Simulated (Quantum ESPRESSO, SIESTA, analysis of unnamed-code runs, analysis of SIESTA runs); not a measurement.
# Levels of V_Cl in RbCl (Fm-3m), rung by rung (SIESTA), part 5 of 5

We place the charge-transition levels of V_Cl in RbCl (Fm-3m) with atom-centred orbitals, then repeat the energies at other levels of method to see what holds. Model: a cell of 72 host atoms with 1 Cl taken out.

SIESTA 5.4.2; SIESTA numerical-orbital DFT, PBEsol, DZP basis, PseudoDojo 0.4.1 potentials converted to PSML; charged supercells in a uniform background, point-charge correction with alignment at far sites.

So far. Step 9 (SIESTA, PBEsol, TZP, mesh 300 Ry, energy shift 0.005 …): Against the first level the gap goes from 4.64 to 4.63 eV, and the level that moves most, (+1/0), from 3.70 to 3.70 eV. Step 10 (SIESTA, PBEsol, DZP, mesh 300 Ry, energy shift 0.005 …): Against the first level the gap goes from 4.64 to 4.64 eV, and the level that moves most, (+1/0), from 3.70 to 3.71 eV.

## Step 11: SIESTA, PBEsol, DZP, mesh 180 Ry, energy shift 0.005 Ry, with orbitals at the vacancy, k = ¼

Level of this step: SIESTA numerical-orbital DFT, PBEsol, DZP basis, PseudoDojo 0.4.1 potentials converted to PSML; single point of a defect supercell at fixed charge in a uniform background (SIESTA).

The real-space mesh goes from 300 to 180 Ry on the same structures. Too coarse a mesh makes energies depend on where atoms sit against the grid.

defect.fdf

```
SystemName                      Rb36Cl35
SystemLabel                     defect
NumberOfSpecies                 3
NumberOfAtoms                   72
%block ChemicalSpeciesLabel
  1   37 Rb
  2   17 Cl
  3  -17 Cl_ghost
%endblock ChemicalSpeciesLabel
LatticeConstant                 1.0 Ang
%block LatticeVectors
     0.000399000     9.958464000     9.958464000
     9.958464000     0.000399000     9.958464000
    13.277952000    13.277952000     0.000532000
%endblock LatticeVectors
AtomicCoordinatesFormat         Fractional
%block AtomicCoordinatesAndAtomicSpecies
    -0.000654270    -0.001026732     0.002254710  1
     0.167088410     0.167207811     0.124289150  2
     0.000592905     0.000854602     0.248221054  1
[... 35 atom lines left out ...]
     0.500348620     0.499793493     0.869873370  2
[... 5 atom lines left out ...]
     0.499977255     0.827046319     0.625035135  2
[... 1 atom line left out ...]
     0.499815569     0.833852252     0.874096694  2
[... 13 atom lines left out ...]
     0.826905081     0.499812318     0.625077052  2
[... 1 atom line left out ...]
     0.834071819     0.499878078     0.874006651  2
[... 5 atom lines left out ...]
     0.833707281     0.833542792     0.624377725  2
[... 2 atom lines left out ...]
     0.499999975     0.499999975     0.624999981  3
%endblock AtomicCoordinatesAndAtomicSpecies
%block kgrid.MonkhorstPack
    1   0   0  0.25
    0   1   0  0.25
    0   0   1  0.25
%endblock kgrid.MonkhorstPack
XC.Functional                   GGA
XC.Authors                      PBEsol
PAO.BasisSize                   DZP
PAO.EnergyShift                 0.005 Ry
Mesh.Cutoff                     180 Ry
NetCharge                       1.0
OccupationFunction              FD
ElectronicTemperature           0.01 eV
MaxSCFIterations                150
SCF.MustConverge                true
SCF.Mixer.Method                Pulay
SCF.Mixer.Weight                0.2
SCF.Mixer.History               10
SCF.DM.Tolerance                1.0e-4
SCF.H.Tolerance                 1.0e-3 eV
WriteForces                     true
Charge.Mulliken                 end
SaveRho                         true
SaveElectrostaticPotential      true
Charge.Hirshfeld                end
Charge.Voronoi                  end
```

Launch:

```console
OMP_NUM_THREADS=1 siesta defect.fdf > defect.out
```

Log:

```text
Version         : 5.4.2

                           ***********************
                           *  WELCOME TO SIESTA  *
                           ***********************

[...]
reinit: Reading from file defect.fdf

reinit: -----------------------------------------------------------------------
reinit: System Name: Rb36Cl35
reinit: -----------------------------------------------------------------------
reinit: System Label: defect
reinit: -----------------------------------------------------------------------

initatom: Reading input for the pseudopotentials and atomic orbitals ----------
Species number:   1 Atomic number:   37 Label: Rb
Species number:   2 Atomic number:   17 Label: Cl
Species number:   3 Atomic number:  -17 Label: Cl_ghost (floating PAOs)

[... pseudopotential checks and orbital generation ...]

prinput: Basis input

PAO.BasisType split

%block ChemicalSpeciesLabel
    1   37 Rb                      # Species index, atomic number, species label
    2   17 Cl                      # Species index, atomic number, species label
    3  -17 Cl_ghost                # Species index, atomic number, species label
%endblock ChemicalSpeciesLabel

%block PAO.Basis                 # Define Basis set
# WARNING: This information might be incomplete!
Rb                    4                    # Species label, number of l-shells
 n=4   0   1                         # n, l, Nzeta
   4.008
   1.000
 n=5   0   2                         # n, l, Nzeta
  11.245      8.471
   1.000      1.000
 n=4   1   1                         # n, l, Nzeta
   4.868
   1.000
 n=5   1   1                         # n, l, Nzeta
  11.245
   1.000
Cl                    2                    # Species label, number of l-shells
 n=3   0   2                         # n, l, Nzeta
[...]
1    0.018433    0.016014   -0.026691
     2   -0.007439   -0.006347    0.018173
     3   -0.021491   -0.017229    0.025490
[...]
71    0.001768    0.001104   -0.001053
    72   -0.000190   -0.000230    0.000069
   Tot    0.000536    0.002231   -0.002310
   Max    0.026691
   Res    0.007112    sqrt( Sum f_i^2 / 3N )
   Max    0.026691    constrained
[...]
Stress tensor Voigt[x,y,z,yz,xz,xy] (kbar):       -1.65       -1.67       -1.76       -0.17       -0.17        0.14
(Free)E + p*V (eV/cell)   -42174.3515
Target enthalpy (eV/cell)   -42177.1371
[...]
siesta: Final energy (eV):
siesta:  Band Struct. =   -8803.506168
siesta:       Kinetic =   12424.425698
siesta:       Hartree =    8076.833072
siesta:         Exch. =  -10204.424813
siesta:         Corr. =    -912.070698
siesta:   Exch.-corr. =  -11116.495511
siesta:  Ion-electron =  -28491.280709
siesta:       Ion-ion =  -23070.619682
siesta:         Total =  -42177.137133
siesta:         Fermi =      -5.838032
[...]
siesta: Stress tensor (static) (eV/Ang**3):
siesta:    -0.001029    0.000090   -0.000109
siesta:     0.000090   -0.001043   -0.000107
siesta:    -0.000109   -0.000107   -0.001101
[...]
siesta: Cell volume =       2633.417418 Ang**3
[...]
siesta: Pressure (static):
siesta:                Solid            Molecule  Units
siesta:           0.00001152          0.00000994  Ry/Bohr**3
siesta:           0.00105780          0.00091294  eV/Ang**3
siesta:           1.69478147          1.46268944  kBar
[...]
mulliken: Qtot =      568.000

Mulliken Atomic Populations:
Atom #   charge [q] valence [e]  Species
     1     0.447538    8.552462  Rb
     2    -0.432364    7.432364  Cl
     3     0.447219    8.552781  Rb
     4    -0.430193    7.430193  Cl
     5     0.452952    8.547048  Rb
     6    -0.428820    7.428820  Cl
[...]
68     0.480755    8.519245  Rb
    69    -0.428607    7.428607  Cl
    70     0.409573    8.590427  Rb
    71    -0.430332    7.430332  Cl
    72     7.001296   -0.001296  Cl_ghost
 Total     8.000000

[...]
Job completed
```

On the kept structures the largest force at this level is 0.04 eV/Å, so they are close to rest here too.

By state, in eV; the first energy still holds the atoms taken out or put in:

| charge | moment (μB) | energy over the host, electrons at the valence top | point-charge term | potential shift at far sites | its spread | correction |
| --- | --- | --- | --- | --- | --- | --- |
| −1 | 0 | 453.575 | 0.275 | 0.069 | 0.016 | 0.206 |
| 0 | 1 | 449.115 | 0.000 | - | - | 0.000 |
| +1 | 0 | 445.106 | 0.275 | 0.036 | 0.037 | 0.310 |

Against the first level the gap goes from 4.64 to 4.64 eV, and the level that moves most, (0/−1), from 4.67 to 4.67 eV.

## Step 12: Side by side

Gap and levels in eV, each above its own valence top; later rows of the first program name only what differs from the first row:

| level of method | gap | (+1/0) | (0/−1) | runs |
| --- | --- | --- | --- | --- |
| SIESTA, PBEsol, DZP, mesh 300 Ry, energy shift 0.005 Ry, with orbitals at the vacancy, k = ¼ | 4.64 | 3.70 | 4.67 | relaxations |
| SIESTA, energy shift 0.02 Ry | 4.54 | 3.53 | 4.52 | single points |
| SIESTA, energy shift 0.01 Ry | 4.62 | 3.64 | 4.63 | single points |
| SIESTA, energy shift 0.002 Ry | 4.68 | 3.80 | 4.71 | single points |
| SIESTA, SZP | 4.46 | 3.35 | 4.38 | single points |
| SIESTA, TZP | 4.63 | 3.70 | 4.67 | single points |
| SIESTA, without orbitals at the vacancy | 4.64 | 3.71 | 4.67 | single points |
| SIESTA, mesh 180 Ry | 4.64 | 3.70 | 4.67 | single points |

Values below zero or above the gap of their row lie outside the gap.

Formation energies in eV with the Fermi level at the valence top and the elements as references, each run at its own level:

| level of method | +1 | 0 | −1 |
| --- | --- | --- | --- |
| SIESTA, PBEsol, DZP, mesh 300 Ry, energy shift 0.005 Ry, with orbitals at the vacancy, k = ¼ | 0.97 | 4.67 | 9.33 |
| SIESTA, energy shift 0.02 Ry | 1.76 | 5.29 | 9.81 |
| SIESTA, energy shift 0.01 Ry | 1.25 | 4.88 | 9.52 |
| SIESTA, energy shift 0.002 Ry | 0.76 | 4.56 | 9.27 |
| SIESTA, SZP | 1.32 | 4.67 | 9.05 |
| SIESTA, TZP | 0.96 | 4.66 | 9.33 |
| SIESTA, without orbitals at the vacancy | 1.05 | 4.76 | 9.42 |
| SIESTA, mesh 180 Ry | 0.97 | 4.67 | 9.33 |

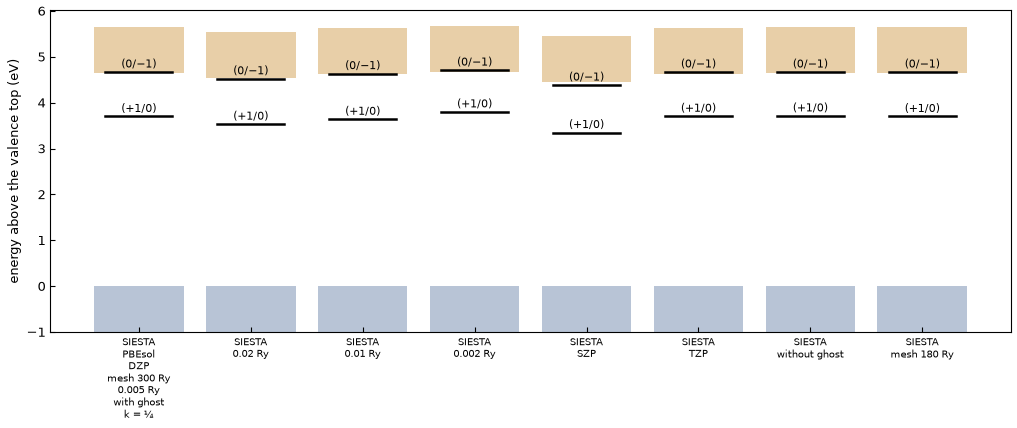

Transition levels between the valence band (below) and the conduction band (above), by level of method.

## Step 13: Outcome

```json
{"gap of the host (SIESTA, PBEsol)": "4.64 eV", "largest shift of a level that keeps clear of the band edges, SIESTA, energy shift 0.02 Ry": "0.17 eV", "largest shift of a level that keeps clear of the band edges, SIESTA, energy shift 0.01 Ry": "0.06 eV", "largest shift of a level that keeps clear of the band edges, SIESTA, energy shift 0.002 Ry": "0.10 eV", "largest shift of a level that keeps clear of the band edges, SIESTA, SZP": "0.35 eV", "largest shift of a level that keeps clear of the band edges, SIESTA, TZP": "0.01 eV", "largest shift of a level that keeps clear of the band edges, SIESTA, without orbitals at the vacancy": "0.01 eV", "largest shift of a level that keeps clear of the band edges, SIESTA, mesh 180 Ry": "0.00 eV", "level (plus 1/0), SIESTA, PBEsol, DZP, mesh 300 Ry, energy shift 0.005 Ry, with orbitals at the vacancy, k = ¼": "3.70 eV above the valence top", "level (0/minus 1), SIESTA, PBEsol, DZP, mesh 300 Ry, energy shift 0.005 Ry, with orbitals at the vacancy, k = ¼": "4.67 eV above the valence top, near a band edge before or after the correction"}
```

In words: At the level trusted most (SIESTA, PBEsol, DZP, mesh 300 Ry, energy shift 0.005 Ry, with orbitals at the vacancy, k = ¼) the charge changes at 3.70 eV (+1/0) above the valence top, in a gap of 4.64 eV. As the energy shift falls from 0.02 to 0.002 Ry, the formation energy at charge +1 goes 1.76, 1.25, 0.97, 0.76 eV; the last step changes it by 0.21 eV. The levels that keep clear of the band edges move by at most 0.17 eV (energy shift 0.02 Ry), 0.06 eV (energy shift 0.01 Ry), 0.10 eV (energy shift 0.002 Ry), 0.35 eV (SZP), 0.01 eV (TZP), 0.01 eV (without orbitals at the vacancy) and 0.00 eV (mesh 180 Ry). Of the charges placed (−1, 0 and +1), the lowest changes at 3.70 eV (+1/0) above the valence top, in a gap of 4.64 eV. (0/−1) reaches a band edge before or after the correction; the carrier may then sit in a band, where the point-charge correction doesn't apply and the value depends on how these k-points fill the band, which is not corrected here. Run too, but set aside: Quantum ESPRESSO, plane waves, PBEsol, k = ¼ (fewer than two charges were obtained). No levels were formed for SIESTA numerical-orbital DFT, PBEsol, TZDP basis, PseudoDojo 0.4.1 potentials converted to PSML (a run was refused). The formation energy turns negative for some Fermi levels (Rb-rich), which would push the Fermi level away from there. Only the charges −1, 0 and +1 were placed; others may be stable too. SIESTA's default basis gives Rb no d functions, which their compounds' conduction bands and lattices need. What this leaves open: one k-point off the zone centre stands for the whole zone; PBEsol makes the gap too small and tends to spread out bound carriers; where a gas molecule sets a chemical potential or the host's formation energy, its binding is uncorrected.

[Logs are printed without paths, hosts, clocks, repeated set-up lines and the standing remarks that a program may print on its own settings, such as how far it seeks lower states.]

[Hosts, paths, dates, database ids (printed as entryN), source tags and the programs' standing remarks are cut or masked in the printed files.]

[For some hosts the program warned that the k-mesh of the response run may be too coarse for force constants and the static dielectric constant; such warnings are not shown here.]

[Charge tables in the logs are Mulliken or Hirshfeld populations, whose sizes and signs can differ; where basis functions stand at a vacancy, SIESTA counts their charge against the missing atom's valence.]

[In relaxation paths of CP2K, step 0 can be the structure after the first move, since the trajectory file begins there, and the last row can be the final structure solved once more.]

[This study's Quantum ESPRESSO runs used version 7.5.]
